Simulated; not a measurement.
**CdS (Fm-3m): the cell at rest**

Aim: bring CdS (Fm-3m) to small forces and stress, as phonons need.

Main program and level: unnamed code; DFT LDA, scalar-relativistic, plane waves, PAW; PAW set soft_1.

### Step 1. The structure

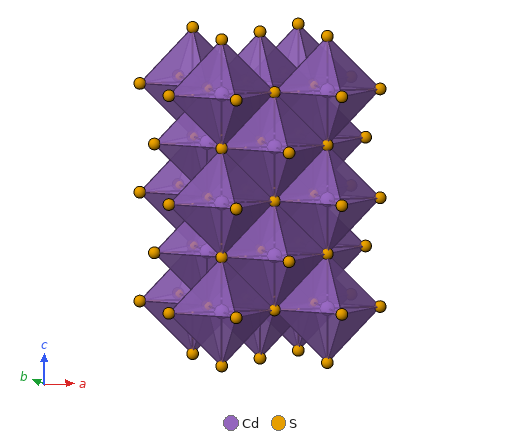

The cell as given, slightly off an axis (cadmium purple, sulfur orange). 1×1×2 cells are drawn. This picture shows the conventional cell, with its axes. Some periodic images of atoms are drawn too.

### Step 2. A coarse first look

First a cheap look: the gap decides the mesh and the occupations, the pressure tells how far the cell has to move.

File input.yaml:

```yaml
crystal:
  lattice:
    - [0.0, 2.753244, 2.753244]
    - [2.753244, 0.0, 2.753244]
    - [2.753244, 2.753244, 0.0]
  atoms:
    - { symbol: Cd, position: [0.0, 0.0, 0.0] }
    - { symbol: S, position: [0.5, 0.5, 0.5] }
kpoints:
  mp_grid: { grid: [6, 6, 6] }
hamiltonian:
  xc: lda
  pseudopotentials: { kind: paw, paw: { folder: soft_1 }, xc_functional: pbe }
scf:
  occupations: { method: gaussian, width: 0.1 }
output:
  forces: true
  stress: true
  eigenvalues: true
```

Run with:

```sh
> dft run input.yaml --threads 4 --pin off --max-ram 10240MiB --backend cpu --events-out ev --progress --plain --runs-dir out
```

Numbers of over 12 decimals in the logs are rounded to 6 here.

The program printed:

```text
Engine: dft, aarch64-unknown-linux-gnu
Pseudopotentials: kind: paw
Pseudopotential: Cd, paw, valence charge 20, recommended cutoff 420 eV (normal), soft_1/Cd.paw
Pseudopotential: S, paw, valence charge 6, recommended cutoff 420 eV (normal), soft_1/S.paw
Functional definition: SPW92
  exchange = slater_x
  correlation = pw_c
Crystal: 2 atoms, lattice volume = 41.741 Å³
[...]
--- Band table (eV; the first three rows and the last of 16) ---
  k-point 0: bands = [... 9 lower, 1.5221, 8.3604, 8.3604, 8.3604, 9.6785, 18.2008, 18.2008, 18.2008]
  k-point 1: bands = [... 9 lower, 1.5704, 6.6338, 8.5261, 8.5261, 11.3728, 16.4312, 17.3421, 17.3421]
  k-point 2: bands = [... 9 lower, 1.6704, 4.9108, 8.8896, 8.8896, 12.4850, 15.4253, 15.5312, 15.5312]
  k-point 15: bands = [... 9 lower, 2.2899, 5.4311, 6.3148, 6.4507, 11.2822, 15.7665, 16.7610, 17.4746]
[key lines of the parts left out:]
SCF converged after 6 iterations
Free energy (F): -8988.466538 eV
Fermi energy:    9.153159 eV
P = ⅓ Tr σ = -6.8218 GPa (-68.218 kbar)
```

Elapsed: 0.38 s, on 4 threads of Arm Neoverse V2, shared host; peak memory 0.24 GiB; 0.9 s of CPU time.

This step gave:

```yaml
pressure: -6.822 GPa
volume_per_atom: 20.87 Å³
gap_on_the_k_mesh: 0 eV
```

The coarse mesh shows no gap and a pressure of -6.8 GPa.

### Step 3. Bringing the structure to rest

Harmonic phonons are second derivatives at a point where the forces vanish, and they are wanted at zero stress, so atoms and cell are relaxed first.

input.yaml: that of step 2 with these lines changed.

```diff
@@ -9,3 +9,3 @@
 kpoints:
-  mp_grid: { grid: [6, 6, 6] }
+  mp_grid: { grid: [14, 14, 14] }
 hamiltonian:
@@ -19 +19,6 @@
   eigenvalues: true
+relax:
+  adjacent_minimum: "off"
+  f_tol: 0.005
+  max_steps: 80
+  cell: { stress_tol: 0.05 }
```

The program printed:

```text
[...]
Crystal: 2 atoms, lattice volume = 41.741 Å³
Basis set: ecut = 420 eV, 869 PW (Γ)
Bands: 17, of which v1, the nominal top of the filled ones, is band 13 counted from 1 (12 counted from 0)
Symmetry: 48 space group operations
[...]
k-points: 104 of 2744
[...]
SCF iter   1: F=—  HF=-8988.517192 eV  |F-HF|=—  |Δ(HF+E_count)|=         —  Δρ=2.40e-2  dr2=1.64e-1  ethr=3.10e-3  ⟨swp⟩=5.9  Hψ=9288  notcnv=0
[...]
SCF iter   6: F=-8988.472634 eV  HF=-8988.472634 eV  |F-HF|=5.43e-8  |Δ(HF+E_count)|=   1.69e-8  Δρ=1.12e-5  dr2=5.74e-8  ethr=3.85e-10  ⟨swp⟩=6.0  Hψ=7943  notcnv=0
SCF 1 converged in 6 iterations: F = -8988.472634 eV  dr2 = 5.74e-8
[...]
relax step   1: F+E_penalty+E_count = -8988.47263393 eV  Δ(F+E_penalty+E_count) = +0.000e0 eV  max|allowed force component| = 3.944e-30 eV/Å  Δτ_max = 0.0000 Å  P = -6.852 GPa  Ω = 41.741 Å³  (6 SCF iters, dr2 threshold 1.00e-7 eV, accepted)
Crystal: 2 atoms, lattice volume = 35.979 Å³
Basis set: ecut = 420 eV, 725 PW (Γ)
[...]
iter 1 solved again at ethr=5.70e-5 eV; its pass at ethr=3.10e-3 eV (dr2=1.48e-2 eV) is discarded
[...]
SCF iter   6: F=-8988.522572 eV  HF=-8988.522572 eV  |F-HF|=2.60e-8  |Δ(HF+E_count)|=   9.74e-7  Δρ=9.03e-6  dr2=3.43e-8  ethr=7.69e-10  ⟨swp⟩=3.7  Hψ=7981  notcnv=0
SCF 2 converged in 6 iterations: F = -8988.522572 eV  dr2 = 3.43e-8
relax step   2: F+E_penalty+E_count = -8988.52257179 eV  Δ(F+E_penalty+E_count) = -4.994e-2 eV  max|allowed force component| = 2.120e-30 eV/Å  Δτ_max = 0.0000 Å  P = +5.976 GPa  Ω = 35.979 Å³  energy of the carried Pulay correction = +1.210e-3 eV  (6 SCF iters, dr2 threshold 2.00e-7 eV, accepted)
Crystal: 2 atoms, lattice volume = 38.452 Å³
Basis set: ecut = 420 eV, 749 PW (Γ)
[...]
SCF iter   5: F=-8988.557932 eV  HF=-8988.557932 eV  |F-HF|=7.79e-8  |Δ(HF+E_count)|=   3.53e-6  Δρ=1.85e-5  dr2=1.02e-7  ethr=7.69e-10  ⟨swp⟩=4.6  Hψ=9770  notcnv=0
SCF 3 converged in 5 iterations: F = -8988.557932 eV  dr2 = 1.02e-7
relax step   3: F+E_penalty+E_count = -8988.55793220 eV  Δ(F+E_penalty+E_count) = -3.536e-2 eV  max|allowed force component| = 1.298e-30 eV/Å  Δτ_max = 0.0000 Å  P = -0.899 GPa  Ω = 38.452 Å³  energy of the carried Pulay correction = +6.693e-4 eV  (5 SCF iters, dr2 threshold 2.00e-7 eV, accepted)
[...]
relax step   4: F+E_penalty+E_count = -8988.55907215 eV  Δ(F+E_penalty+E_count) = -1.140e-3 eV  max|allowed force component| = 1.315e-30 eV/Å  Δτ_max = 0.0000 Å  P = -0.092 GPa  Ω = 38.109 Å³  energy of the carried Pulay correction = +7.422e-4 eV  (4 SCF iters, dr2 threshold 2.00e-7 eV, accepted)
[...]
relax step   5: F+E_penalty+E_count = -8988.55909096 eV  Δ(F+E_penalty+E_count) = -1.881e-5 eV  max|allowed force component| = 1.019e-30 eV/Å  Δτ_max = 0.0000 Å  P = -0.002 GPa  Ω = 38.072 Å³  energy of the carried Pulay correction = +7.501e-4 eV  (4 SCF iters, dr2 threshold 2.12e-8 eV, accepted)
[...]
SCF iter   6: F=-8988.558356 eV  HF=-8988.558356 eV  |F-HF|=1.82e-12  |Δ(HF+E_count)|=  5.09e-11  Δρ=7.74e-8  dr2=5.27e-13  ethr=1.00e-12  ⟨swp⟩=6.0  Hψ=7477  notcnv=0
SCF 6 converged in 6 iterations: F = -8988.558356 eV  dr2 = 5.27e-13
relax step   6: F+E_penalty+E_count = -8988.55835614 eV  Δ(F+E_penalty+E_count) = +7.348e-4 eV  max|allowed force component| = 1.528e-30 eV/Å  Δτ_max = 0.0000 Å  P = -0.005 GPa  Ω = 38.072 Å³  stress off target by 5.32e-3 GPa  SCF on the basis re-selected at this cell (its energy is not comparable with the rows above)  (6 SCF iters)
basis re-selected at this cell: Δ(F+E_penalty+E_count) = +7.348e-4 eV, ΔP = -0.003 GPa vs the last step (what re-selecting the basis moved, of the pressure what is left beyond the Pulay correction that the steps carried, after the strain that the cell walked since its last selection, with what the two solves' SCF thresholds leave and, on support functions, any second-order correction that the steps lacked; it is no m [...]
SCF converged after 6 iterations
Free energy (F): -8988.558356 eV
[...]
Internal energy: -8988.557919 eV  (E = F + TS)
E sigma→0 (E₀):  -8988.558137 eV
Entropy (-TS):   -0.000438 eV (-0.219 meV/atom)
Fermi energy:    10.813112 eV
[...]
--- Stress (GPa, compression-positive) ---
       -0.005322      -0.000000       0.000000
       -0.000000      -0.005322       0.000000
       -0.000000      -0.000000      -0.005322
  P = ⅓ Tr σ = -0.0053 GPa (-0.053 kbar)
--- Band table (eV; the first three rows and the last of 104) ---
  k-point 0: bands = [... 9 lower, 2.8635, 9.7458, 9.7458, 9.7458, 11.6936, 19.8046, 19.8046, 19.8046]
  k-point 1: bands = [... 9 lower, 2.8754, 9.2336, 9.7878, 9.7878, 12.2003, 19.2120, 19.7604, 19.7604]
  k-point 2: bands = [... 9 lower, 2.9105, 8.3131, 9.9071, 9.9071, 13.0795, 18.3133, 19.3232, 19.3232]
  k-point 103: bands = [... 9 lower, 3.8336, 6.7879, 7.2912, 7.4563, 13.8989, 17.6526, 17.8090, 18.7002]
--- Relaxed structure (5 steps of the walk, 5 accepted, 1 SCFs on fresh bases) ---
  F+E_penalty+E_count = -8988.55835614 eV   max|allowed force component| = 1.528e-30 eV/Å   (the final SCF, on the basis selected at the relaxed cell)
  cell:  # Å, volume = 38.0720 Å³
    - [0, 2.670087, 2.670087]
    - [2.670087, 0, 2.670087]
    - [2.670087, 2.670087, 0]
  atoms:
    - { symbol: Cd, position: [0, 0, 0] }
    - { symbol: S, position: [0.5, 0.5, 0.5] }
```

Wall time 6 s (4 threads); peak memory 0.33 GiB; 21 s of CPU time.

Step by step:

```csv
step,energy less that of the first step (eV),largest force component (eV/Å),pressure (GPa),volume (Å³)
1,0.0000,0.0000,-6.85,41.74
2,-0.0499,0.0000,5.98,35.98
3,-0.0853,0.0000,-0.90,38.45
4,-0.0864,0.0000,-0.09,38.11
5,-0.0865,0.0000,0.00,38.07
6*,-0.0857,0.0000,-0.01,38.07
```

Relaxation steps marked * repeat the geometry before them on a plane-wave basis chosen anew for their cell, so energy and pressure can jump there.

Forces are held to the 48 operations that the run works with; a distortion that breaks them can't arise in this run.

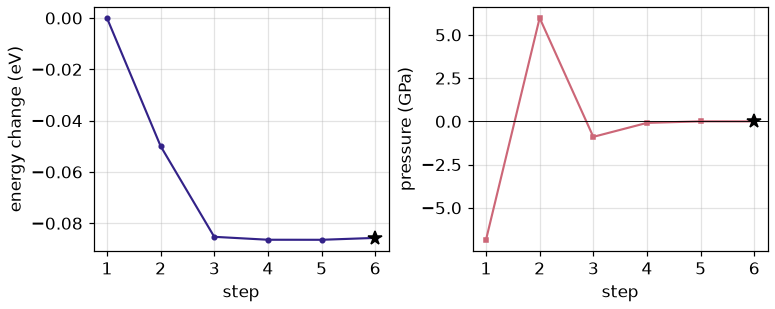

Energy and pressure along the relaxation. Stars mark steps on a basis chosen anew.

```csv
"conventional cell, symmetrised",before,after,change
a (Å),5.506,5.340,-3.0 %
b (Å),5.506,5.340,-3.0 %
c (Å),5.506,5.340,-3.0 %
volume (Å³/atom),20.87,19.04,-8.8 %
```

The relaxed structure:

```xyz
2
Lattice="0.0000 2.6701 2.6701 2.6701 0.0000 2.6701 2.6701 2.6701 0.0000" Properties=species:S:1:pos:R:3 pbc="T T T"
Cd    0.0000    0.0000    0.0000
S     2.6701    2.6701    2.6701
```

Numbers from this step:

```yaml
pressure: -0.005322 GPa
volume_per_atom: 19.04 Å³
```

In this step the volume went from 20.87 to 19.04 Å³/atom.

### Step 4. Bringing the structure to rest

The relaxation is repeated from its end on the same settings, as a check that it has come to rest.

input.yaml: that of step 3 with these lines changed.

```diff
@@ -2,5 +2,5 @@
   lattice:
-    - [0.0, 2.753244, 2.753244]
-    - [2.753244, 0.0, 2.753244]
-    - [2.753244, 2.753244, 0.0]
+    - [0.0, 2.6700869172, 2.6700869172]
+    - [2.6700869172, 0.0, 2.6700869172]
+    - [2.6700869172, 2.6700869172, 0.0]
   atoms:
```

The program printed:

```text
[...]
Crystal: 2 atoms, lattice volume = 38.072 Å³
Basis set: ecut = 420 eV, 725 PW (Γ)
Bands: 17, of which v1, the nominal top of the filled ones, is band 13 counted from 1 (12 counted from 0)
[... 1 set-up line as in the run before ...]
[...]
k-points: 104 of 2744
[...]
k-point 103: bands = [... 9 lower, 3.8336, 6.7879, 7.2912, 7.4563, 13.8989, 17.6526, 17.8090, 18.7002]
--- Relaxed structure (1 steps of the walk, 1 accepted, 1 SCFs on fresh bases) ---
[...]
cell:  # Å, volume = 38.0720 Å³
    - [0.0, 2.6700869172, 2.6700869172]
    - [2.6700869172, 0.0, 2.6700869172]
    - [2.6700869172, 2.6700869172, 0.0]
  atoms:
    - { symbol: Cd, position: [0.0, 0.0, 0.0] }
    - { symbol: S, position: [0.5, 0.5, 0.5] }
[key lines of the parts left out:]
SCF converged after 4 iterations
Free energy (F): -8988.558356 eV
Fermi energy:    10.813112 eV
P = ⅓ Tr σ = -0.0053 GPa (-0.053 kbar)
```

Run time: 2.1 s. Hardware: 4 threads; peak memory 0.33 GiB.

Little changed from the start: no atom moved by 0.005 Å and no cell edge by 0.1 %.

This step gave:

* pressure: -0.005321 GPa

In this step the volume went from 19.04 to 19.04 Å³/atom.

### Step 5. Relaxing to small forces for the phonons

Phonons need a cell at rest on their own settings, so the relaxation is repeated with tight tolerances on forces and stress, using the mesh and the filling of the phonon run that follows.

input.yaml, the sections that differ from step 4:

```yaml
kpoints:
  mp_grid: { grid: [16, 16, 16] }
scf:
  occupations: { method: methfessel_paxton, width: 0.2 }
relax:
  adjacent_minimum: "off"
  f_tol: 0.001
  max_steps: 60
  cell: { stress_tol: 0.01 }
# crystal, hamiltonian, output: as in step 4
```

The program printed:

```text
[...]
Crystal: 2 atoms, lattice volume = 38.072 Å³
Basis set: ecut = 420 eV, 725 PW (Γ)
Bands: 17, of which v1, the nominal top of the filled ones, is band 13 counted from 1 (12 counted from 0)
[... 1 set-up line as in the run before ...]
[...]
k-points: 145 of 4096
[...]
k-point 144: bands = [... 9 lower, 3.8297, 7.0433, 7.0433, 7.4388, 14.1876, 17.3348, 18.2425, 18.2425]
--- Relaxed structure (2 steps of the walk, 2 accepted, 1 SCFs on fresh bases) ---
[...]
cell:  # Å, volume = 38.0619 Å³
    - [0.0, 2.669851, 2.669851]
    - [2.669851, 0, 2.669851]
    - [2.669851, 2.669851, 0]
  atoms:
    - { symbol: Cd, position: [0, 0, 0] }
    - { symbol: S, position: [0.500000, 0.500000, 0.500000] }
[key lines of the parts left out:]
SCF converged after 5 iterations
Free energy (F): -8988.557132 eV
Fermi energy:    10.783941 eV
P = ⅓ Tr σ = 0.0072 GPa (0.072 kbar)
```

It took 3.7 s on 4 threads; peak memory 0.36 GiB.

Little changed from the start: no atom moved by 0.005 Å and no cell edge by 0.1 %.

This step gave:

| Property | Result |
| --- | --- |
| pressure | 0.007229 GPa |
| volume per atom | 19.03 Å³ |

The forces vanish by symmetry and the pressure is 0.007 GPa, within the tolerances set. The cell now holds 19.03 Å³/atom.

### Step 6. Results

- space group after relaxation (within 0.01 Å): Fm-3m
- lattice constant a: 5.340 Å
- lattice constant b: 5.340 Å
- lattice constant c: 5.340 Å
- volume per atom: 19.0 Å³

What this shows: The forces vanish by symmetry and the pressure is 0.007 GPa, within the tolerances set. The cell now holds 19.03 Å³/atom. The relaxation keeps the symmetry of its start, so it says nothing on stability against lower symmetry. The PAW files were made for PBE and serve the other functionals too.

[Logs are printed without paths, hosts, clocks, repeated set-up lines and the standing remarks that a program may print on its own settings, such as how far it seeks lower states.]

[Hosts, paths, dates, database ids (printed as entryN), source tags and the programs' standing remarks are cut or masked in the printed files.]
